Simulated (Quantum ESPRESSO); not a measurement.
# E(M) of CrB2

Aim: the energy of CrB2 as a function of the total spin moment of its primitive cell.

Main program and level: Quantum ESPRESSO 7.5; PBE; plane waves with GBRV 1.5 PBE potentials, no spin-orbit coupling.

## 1. The starting structure

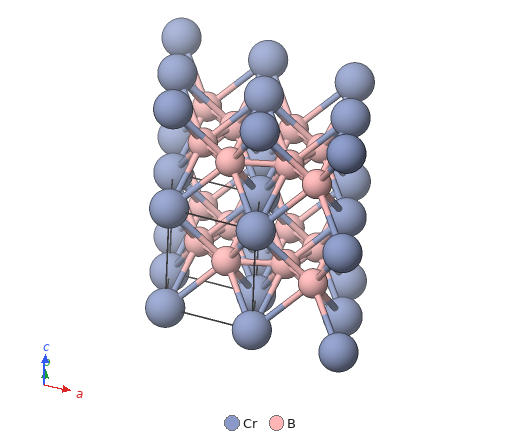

The cell as given, slightly off an axis (chromium light blue, boron pink). 2×2×2 cells are drawn. Some periodic images of atoms are drawn too.

The cell comes from the Crystallography Open Database.

## 2. No moment imposed

ASE passes magmoms on as starting_magnetization. pw.x reads values of 1 or more as Bohr magnetons; where all are smaller, it reads them as fractions of the valence charge.

Contents of pw.py:

```python
from ase import Atoms
from ase.calculators.espresso import Espresso, EspressoProfile

atoms = Atoms(['Cr', 'B', 'B'],
    cell=[[2.97, 0.0, 0.0],
         [-1.485, 2.57209545, 0.0],
         [0.0, 0.0, 3.07]],
    scaled_positions=[[0.0, 0.0, 0.0],
         [0.33333333, 0.66666667, 0.5],
         [0.66666667, 0.33333333, 0.5]],
    pbc=True,
    magmoms=[2.5, 0.0, 0.0])
input_data = {
    'control': {'calculation': 'scf', 'prefix': 'pwscf', 'outdir': './tmp', 'disk_io': 'nowf', 'tprnfor': True, 'tstress': True},
    'system': {'ecutwfc': 40.0, 'ecutrho': 280.0, 'nbnd': 18, 'occupations': 'smearing', 'smearing': 'fd', 'degauss': 0.00734986, 'nspin': 2},
    'electrons': {'conv_thr': 6e-09, 'electron_maxstep': 150, 'mixing_beta': 0.3},
}
atoms.calc = Espresso(
    profile=EspressoProfile(command='mpirun -n 2 pw.x -nk 2', pseudo_dir='pseudo'),
    pseudopotentials={'Cr': 'cr_pbe_v1.5.uspp.F.UPF', 'B': 'b_pbe_v1.4.uspp.F.UPF'},
    input_data=input_data,
    kpts=(10, 10, 10),
    koffset=(0, 0, 0))
energy = atoms.get_potential_energy(force_consistent=True)
print(f'free energy: {energy:.6f} eV')
print('site moments (muB):', atoms.get_magnetic_moments().round(3))
```

Contents of espresso.pwi:

```
&CONTROL
   calculation      = 'scf'
   tstress          = .true.
   tprnfor          = .true.
   outdir           = './tmp'
   prefix           = 'pwscf'
   disk_io          = 'nowf'
   pseudo_dir       = 'pseudo'
/
&SYSTEM
   nbnd             = 18
   ecutwfc          = 40.0
   ecutrho          = 280.0
   occupations      = 'smearing'
   degauss          = 0.00734986
   smearing         = 'fd'
   nspin            = 2
   starting_magnetization(1) = 2.5
   starting_magnetization(2) = 0.0
   ntyp             = 2
   nat              = 3
   ibrav            = 0
/
&ELECTRONS
   electron_maxstep = 150
   conv_thr         = 6e-09
   mixing_beta      = 0.3
/
&IONS
/
&CELL
/
&FCP
/
&RISM
/
ATOMIC_SPECIES
Cr  51.9961 cr_pbe_v1.5.uspp.F.UPF
B  10.81 b_pbe_v1.4.uspp.F.UPF

K_POINTS automatic
10 10 10  0 0 0

CELL_PARAMETERS angstrom
2.97000000000000 0.00000000000000 0.00000000000000
-1.48500000000000 2.57209545000000 0.00000000000000
0.00000000000000 0.00000000000000 3.07000000000000

ATOMIC_POSITIONS angstrom
Cr  0.0000000000 0.0000000000 0.0000000000  
B  -0.0000000149 1.7147303086 1.5350000000  
B  1.4850000149 0.8573651414 1.5350000000
```

Command:

```sh
$ OMP_NUM_THREADS=1 python3 pw.py > pw.log
```

The log of the run:

```text
free energy: -2562.737368 eV
site moments (muB): [ 1.224 -0.014 -0.014]

--- espresso.pwo ---
Program PWSCF v.7.5 starts

Warning: card &CELL ignored
Warning: card &FCP ignored
Warning: card &RISM ignored

     Message from routine setup:
     using ibrav=0 with symmetry is DISCOURAGED, use correct ibrav instead

     K-points division:     npool     =       2
     Subspace diagonalization in iterative solution of the eigenvalue problem:

     G-vector sticks info
     --------------------
     sticks:   dense  smooth     PW     G-vecs:    dense   smooth      PW
     Sum         595     349    109                12505     5399    1009

     Using Slab Decomposition

     bravais-lattice index     =            0
     lattice parameter (alat)  =       5.6125  a.u.
     unit-cell volume          =     158.2627 (a.u.)^3
     number of atoms/cell      =            3
     number of atomic types    =            2
     number of electrons       =        20.00
     number of Kohn-Sham states=           18
     kinetic-energy cutoff     =      40.0000  Ry
     charge density cutoff     =     280.0000  Ry
     scf convergence threshold =      6.0E-09
     mixing beta               =       0.3000
     number of iterations used =            8  plain     mixing
     Exchange-correlation=  SLA  PW   PBX  PBC
                           (   1   4   3   4   0   0   0)

     celldm(1)=   5.612487  celldm(2)=   0.000000  celldm(3)=   0.000000
     celldm(4)=   0.000000  celldm(5)=   0.000000  celldm(6)=   0.000000

     crystal axes: (cart. coord. in units of alat)
               a(1) = (   1.000000   0.000000   0.000000 )
               a(2) = (  -0.500000   0.866025   0.000000 )
               a(3) = (   0.000000   0.000000   1.033670 )

     reciprocal axes: (cart. coord. in units 2 pi/alat)
               b(1) = (  1.000000  0.577350 -0.000000 )
               b(2) = (  0.000000  1.154701  0.000000 )
               b(3) = (  0.000000 -0.000000  0.967427 )

     PseudoPot. # 1 for Cr read from file:
     cr_pbe_v1.5.uspp.F.UPF
     Pseudo is Ultrasoft + core correction, Zval = 14.0
     Generated by new atomic code, or converted to UPF format
     Using radial grid of  857 points,  6 beta functions with:
                l(1) =   0
                l(2) =   0
                l(3) =   1
                l(4) =   1
                l(5) =   2
                l(6) =   2
     Q(r) pseudized with  8 coefficients,  rinner =    0.950   0.950   0.950
                                                       0.950   0.950

     PseudoPot. # 2 for B  read from file:
     b_pbe_v1.4.uspp.F.UPF
     Pseudo is Ultrasoft + core correction, Zval =  3.0
     Generated by new atomic code, or converted to UPF format
     Using radial grid of  781 points,  4 beta functions with:
                l(1) =   0
                l(2) =   0
                l(3) =   1
                l(4) =   1
     Q(r) pseudized with  8 coefficients,  rinner =    1.100   1.100   1.100

     atomic species   valence    mass     pseudopotential
     Cr               14.00    51.99610     Cr( 1.00)
     B                 3.00    10.81000     B ( 1.00)

     Starting magnetic structure
     atomic species   magnetization
     Cr              0.179
     B               0.000

     24 Sym. Ops., with inversion, found

   Cartesian axes

     site n.     atom                  positions (alat units)
         1        Cr     tau(   1) = (   0.0000000   0.0000000   0.0000000  )
         2        B      tau(   2) = (  -0.0000000   0.5773503   0.5168350  )
         3        B      tau(   3) = (   0.5000000   0.2886751   0.5168350  )

     number of k points=    84  Fermi-Dirac smearing, width (Ry)=  0.0073
                       cart. coord. in units 2pi/alat
        k(    1) = (   0.0000000   0.0000000   0.0000000), wk =   0.0010000
        k(    2) = (   0.0000000   0.0000000   0.0967427), wk =   0.0020000
        k(    3) = (   0.0000000   0.0000000   0.1934853), wk =   0.0020000
        k(    4) = (   0.0000000   0.0000000   0.2902280), wk =   0.0020000
        k(    5) = (   0.0000000   0.0000000   0.3869707), wk =   0.0020000
        [... 79 further k-points ...]

     Dense  grid:    12505 G-vectors     FFT dimensions: (  30,  30,  32)

     Smooth grid:     5399 G-vectors     FFT dimensions: (  24,  24,  24)

     Check: negative core charge=   -0.000006
     Generating pointlists ...
     new r_m :   0.3196 (alat units)  1.7940 (a.u.) for type    1
     new r_m :   0.2382 (alat units)  1.3367 (a.u.) for type    2

     Initial potential from superposition of free atoms

     starting charge      18.9994, renormalised to      20.0000

     negative rho (up, down):  1.080E-03 7.475E-04
     Starting wfcs are   18 randomized atomic wfcs

     Self-consistent Calculation

     iteration #  1     ecut=    40.00 Ry     beta= 0.30
     Davidson diagonalization with overlap
     ethr =  1.00E-02,  avg # of iterations =  4.1

     negative rho (up, down):  1.212E-03 1.104E-03

     total energy              =    -187.23999551 Ry
     estimated scf accuracy    <       3.93166556 Ry

     total magnetization       =     0.69 Bohr mag/cell
     absolute magnetization    =     0.77 Bohr mag/cell

     iteration #  2     ecut=    40.00 Ry     beta= 0.30
     Davidson diagonalization with overlap
     ethr =  1.00E-02,  avg # of iterations =  2.3

     negative rho (up, down):  8.698E-04 1.079E-03

     total energy              =    -188.03028460 Ry
     estimated scf accuracy    <       2.00434728 Ry

     total magnetization       =     1.57 Bohr mag/cell
     absolute magnetization    =     1.89 Bohr mag/cell

     iteration #  3     ecut=    40.00 Ry     beta= 0.30
     Davidson diagonalization with overlap
     ethr =  1.00E-02,  avg # of iterations =  1.0

     negative rho (up, down):  6.209E-04 1.275E-03

     total energy              =    -188.34576297 Ry
     estimated scf accuracy    <       0.04767143 Ry

     total magnetization       =     1.53 Bohr mag/cell
     absolute magnetization    =     1.65 Bohr mag/cell

     [... further iterations left out ...]

     iteration # 11     ecut=    40.00 Ry     beta= 0.30
     Davidson diagonalization with overlap
     ethr =  8.61E-08,  avg # of iterations =  1.8

     negative rho (up, down):  2.879E-04 1.440E-03

     total energy              =    -188.35773168 Ry
     estimated scf accuracy    <       0.00000586 Ry

     total magnetization       =     1.30 Bohr mag/cell
     absolute magnetization    =     1.40 Bohr mag/cell

     iteration # 12     ecut=    40.00 Ry     beta= 0.30
     Davidson diagonalization with overlap
     ethr =  2.93E-08,  avg # of iterations =  1.7

     negative rho (up, down):  2.867E-04 1.441E-03

     total energy              =    -188.35773876 Ry
     estimated scf accuracy    <       0.00000003 Ry

     total magnetization       =     1.28 Bohr mag/cell
     absolute magnetization    =     1.39 Bohr mag/cell

     iteration # 13     ecut=    40.00 Ry     beta= 0.30
     Davidson diagonalization with overlap
     ethr =  1.48E-10,  avg # of iterations =  3.0

     negative rho (up, down):  2.864E-04 1.442E-03

     total energy              =    -188.35773885 Ry
     estimated scf accuracy    <       0.00000001 Ry

     total magnetization       =     1.29 Bohr mag/cell
     absolute magnetization    =     1.39 Bohr mag/cell

     iteration # 14     ecut=    40.00 Ry     beta= 0.30
     Davidson diagonalization with overlap
     ethr =  5.99E-11,  avg # of iterations =  2.0

     negative rho (up, down):  2.863E-04 1.442E-03

     Magnetic moment per site  (integrated on atomic sphere of radius R)
     atom   1 (R=0.320)  charge= 11.8108  magn=  1.2236
     atom   2 (R=0.238)  charge=  1.3351  magn= -0.0145
     atom   3 (R=0.238)  charge=  1.3351  magn= -0.0145

     End of self-consistent calculation

     Number of k-points >= 100: set verbosity='high' to print the bands.

     the Fermi energy is    16.4723 ev

!    total energy              =    -188.35773887 Ry
     estimated scf accuracy    <          2.5E-09 Ry
     smearing contrib. (-TS)   =      -0.00497061 Ry
     internal energy E=F+TS    =    -188.35276826 Ry

     The total energy is F=E-TS. E is the sum of the following terms:
     one-electron contribution =     -69.31014200 Ry
     hartree contribution      =      45.93187162 Ry
     xc contribution           =     -28.60851391 Ry
     ewald contribution        =    -136.36598397 Ry

     total magnetization       =     1.29 Bohr mag/cell
     absolute magnetization    =     1.39 Bohr mag/cell

     convergence has been achieved in  14 iterations

     negative rho (up, down):  2.863E-04 1.442E-03

     Forces acting on atoms (cartesian axes, Ry/au):

     atom    1 type  1   force =     0.00000000    0.00000000    0.00000000
     atom    2 type  2   force =     0.00000000   -0.00000000    0.00000000
     atom    3 type  2   force =    -0.00000000   -0.00000000    0.00000000

     Total force =     0.000000     Total SCF correction =     0.000000

     Computing stress (Cartesian axis) and pressure

     negative rho (up, down):  2.863E-04 1.442E-03
          total   stress  (Ry/bohr**3)                   (kbar)     P=      -40.40
  -0.00020343   0.00000000   0.00000000          -29.93        0.00        0.00
   0.00000000  -0.00020343   0.00000000            0.00      -29.93        0.00
   0.00000000   0.00000000  -0.00041695            0.00        0.00      -61.33

=------------------------------------------------------------------------------=
   JOB DONE.
=------------------------------------------------------------------------------=
```

Run time: 12 s. Hardware: 2 MPI ranks of Intel Xeon 6975P-C (Granite Rapids), shared host; peak memory 0.27 GiB.

Spin moment in the atom's sphere by atom:

```csv
atom,spin moment in the atom's sphere (μB)
Cr1,1.22
B2,-0.01
B3,-0.01
```

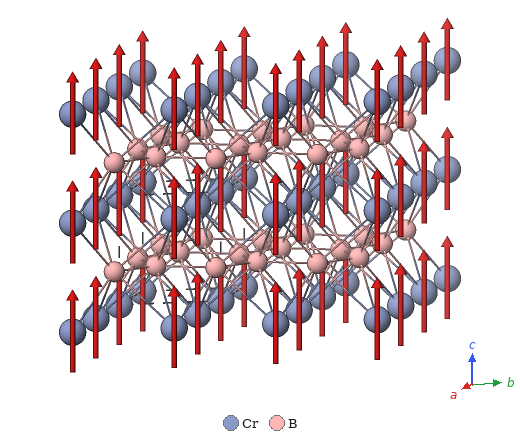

Spin moment in the atom's sphere as arrows, the longest 1.22 μB. Up and down stand for the sign. Arrows give size and sign along the axis of quantisation, drawn up and down the page. 3×3×2 cells are drawn. Some periodic images of atoms are drawn too.

Read from the output:

* smearing term TS: 0.06763 eV
* pressure: -4.040 GPa
* magnetization: 1.286 μB
* absolute magnetization: 1.388 μB
* final state: ferromagnetic

## 3. Moment fixed at 0 μB

The two spin channels are filled to separate Fermi energies, so that the total moment meets the target. Half of the up one less the down one is the slope dE/dM.

Changes to pw.py since step 2:

```diff
@@ -11,6 +11,6 @@
     pbc=True,
-    magmoms=[2.5, 0.0, 0.0])
+    magmoms=[0.125, 0.0, 0.0])
 input_data = {
     'control': {'calculation': 'scf', 'prefix': 'pwscf', 'outdir': './tmp', 'disk_io': 'nowf', 'tprnfor': True, 'tstress': True},
-    'system': {'ecutwfc': 40.0, 'ecutrho': 280.0, 'nbnd': 18, 'occupations': 'smearing', 'smearing': 'fd', 'degauss': 0.00734986, 'nspin': 2},
+    'system': {'ecutwfc': 40.0, 'ecutrho': 280.0, 'nbnd': 18, 'occupations': 'smearing', 'smearing': 'fd', 'degauss': 0.00734986, 'nspin': 2, 'tot_magnetization': 0.0},
     'electrons': {'conv_thr': 6e-09, 'electron_maxstep': 150, 'mixing_beta': 0.3},
```

Changes to espresso.pwi since step 2:

```diff
@@ -11,2 +11,3 @@
    nbnd             = 18
+   tot_magnetization = 0.0
    ecutwfc          = 40.0
@@ -17,3 +18,3 @@
    nspin            = 2
-   starting_magnetization(1) = 2.5
+   starting_magnetization(1) = 0.125
    starting_magnetization(2) = 0.0
```

Command:

```sh
$ OMP_NUM_THREADS=1 python3 pw.py > pw.log
```

The log of the run:

```text
     [... lines left out ...]
free energy: -2562.666784 eV
site moments (muB): [-0.  0.  0.]
--- espresso.pwo ---
Program PWSCF v.7.5 starts
     [... lines left out ...]
     number of atoms/cell      =            3
     [... lines left out ...]
     number of electrons       =        20.00 (up:  10.00, down:  10.00)
     number of Kohn-Sham states=           18
     kinetic-energy cutoff     =      40.0000  Ry
     charge density cutoff     =     280.0000  Ry
     scf convergence threshold =      6.0E-09
     [... lines left out ...]
     24 Sym. Ops., with inversion, found
     [... lines left out ...]
     number of k points=    84  Fermi-Dirac smearing, width (Ry)=  0.0073
     [... lines left out ...]
     iteration # 14     ecut=    40.00 Ry     beta= 0.30
     [... lines left out ...]
     Magnetic moment per site  (integrated on atomic sphere of radius R)
     atom   1 (R=0.320)  charge= 11.8029  magn= -0.0001
     atom   2 (R=0.238)  charge=  1.3323  magn=  0.0000
     atom   3 (R=0.238)  charge=  1.3323  magn=  0.0000
     [... lines left out ...]
     the spin up/dw Fermi energies are    16.6314   16.6306 ev
!    total energy              =    -188.35255105 Ry
     estimated scf accuracy    <          5.7E-09 Ry
     smearing contrib. (-TS)   =      -0.00656455 Ry
     [... lines left out ...]
     total magnetization       =    -0.00 Bohr mag/cell
     absolute magnetization    =     0.00 Bohr mag/cell
     convergence has been achieved in  14 iterations
     [... lines left out ...]
     Total force =     0.000000     Total SCF correction =     0.000000
     [... lines left out ...]
          total   stress  (Ry/bohr**3)                   (kbar)     P=      -86.05
     [... lines left out ...]
```

Run time: 13 s. Hardware: 2 MPI ranks; peak memory 0.27 GiB.

Numbers from this step:

| Property | Result |
| --- | --- |
| magnetization | 0 μB |
| absolute magnetization | 0 μB |
| half the difference of the two Fermi energies | 0.4 meV |
| largest moment | 0 μB |

## 4. Moment fixed at 0.189 μB

Changes to pw.py since step 3:

```diff
@@ -11,6 +11,6 @@
     pbc=True,
-    magmoms=[0.125, 0.0, 0.0])
+    magmoms=[0.189, 0.0, 0.0])
 input_data = {
     'control': {'calculation': 'scf', 'prefix': 'pwscf', 'outdir': './tmp', 'disk_io': 'nowf', 'tprnfor': True, 'tstress': True},
-    'system': {'ecutwfc': 40.0, 'ecutrho': 280.0, 'nbnd': 18, 'occupations': 'smearing', 'smearing': 'fd', 'degauss': 0.00734986, 'nspin': 2, 'tot_magnetization': 0.0},
+    'system': {'ecutwfc': 40.0, 'ecutrho': 280.0, 'nbnd': 18, 'occupations': 'smearing', 'smearing': 'fd', 'degauss': 0.00734986, 'nspin': 2, 'tot_magnetization': 0.189},
     'electrons': {'conv_thr': 6e-09, 'electron_maxstep': 150, 'mixing_beta': 0.3},
```

Command:

```sh
$ OMP_NUM_THREADS=1 python3 pw.py > pw.log
```

The log of the run:

```text
     [... lines left out ...]
free energy: -2562.673387 eV
site moments (muB): [ 0.178 -0.001 -0.001]
--- espresso.pwo ---
Program PWSCF v.7.5 starts
     [... lines left out ...]
     number of atoms/cell      =            3
     [... lines left out ...]
     number of electrons       =        20.00 (up:  10.09, down:   9.91)
     number of Kohn-Sham states=           18
     kinetic-energy cutoff     =      40.0000  Ry
     charge density cutoff     =     280.0000  Ry
     scf convergence threshold =      6.0E-09
     [... lines left out ...]
     24 Sym. Ops., with inversion, found
     [... lines left out ...]
     number of k points=    84  Fermi-Dirac smearing, width (Ry)=  0.0073
     [... lines left out ...]
     iteration # 15     ecut=    40.00 Ry     beta= 0.30
     [... lines left out ...]
     Magnetic moment per site  (integrated on atomic sphere of radius R)
     atom   1 (R=0.320)  charge= 11.8038  magn=  0.1777
     atom   2 (R=0.238)  charge=  1.3323  magn= -0.0009
     atom   3 (R=0.238)  charge=  1.3323  magn= -0.0009
     [... lines left out ...]
     the spin up/dw Fermi energies are    16.5600   16.6881 ev
!    total energy              =    -188.35303635 Ry
     estimated scf accuracy    <          2.9E-10 Ry
     smearing contrib. (-TS)   =      -0.00630045 Ry
     [... lines left out ...]
     total magnetization       =     0.19 Bohr mag/cell
     absolute magnetization    =     0.21 Bohr mag/cell
     convergence has been achieved in  15 iterations
     [... lines left out ...]
     Total force =     0.000000     Total SCF correction =     0.000000
     [... lines left out ...]
          total   stress  (Ry/bohr**3)                   (kbar)     P=      -83.71
     [... lines left out ...]
```

Run time: 14 s. Hardware: 2 MPI ranks; peak memory 0.27 GiB; 27 s of CPU time.

Spin moment in the atom's sphere by atom:

```csv
atom,spin moment in the atom's sphere (μB)
Cr1,0.178
B2,-0.001
B3,-0.001
```

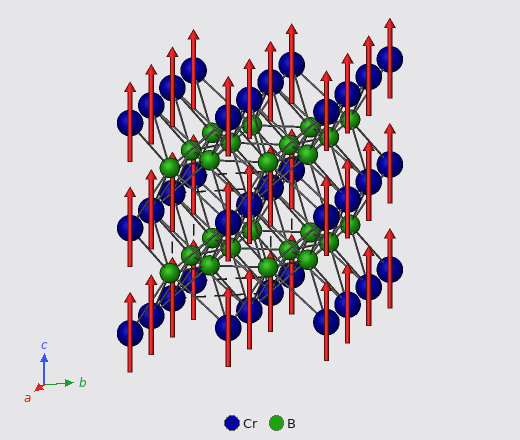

Spin moment in the atom's sphere as arrows, the longest 0.178 μB. Up and down stand for the sign. Arrows give size and sign along the axis of quantisation, drawn up and down the page. 3×2×2 cells are drawn. Some periodic images of atoms are drawn too.

This step gave:

| Quantity | Value |
| --- | --- |
| magnetization | 0.189 μB |
| absolute magnetization | 0.206 μB |
| half the difference of the two Fermi energies | -64 meV |

(Part 1 of 2 ends here.)

[Logs and program files are shortened in this print: banners, set-up blocks, solver, clock and traceback lines can be left out without a mark of their own.]

[Logs are printed without paths, hosts, clocks, repeated set-up lines and the standing remarks that a program may print on its own settings, such as how far it seeks lower states.]

[Hosts, paths, dates, database ids (printed as entryN), source tags and the programs' standing remarks are cut or masked in the printed files.]

[Where a cell is said to come from a database of computed structures, the database is the Materials Project.]
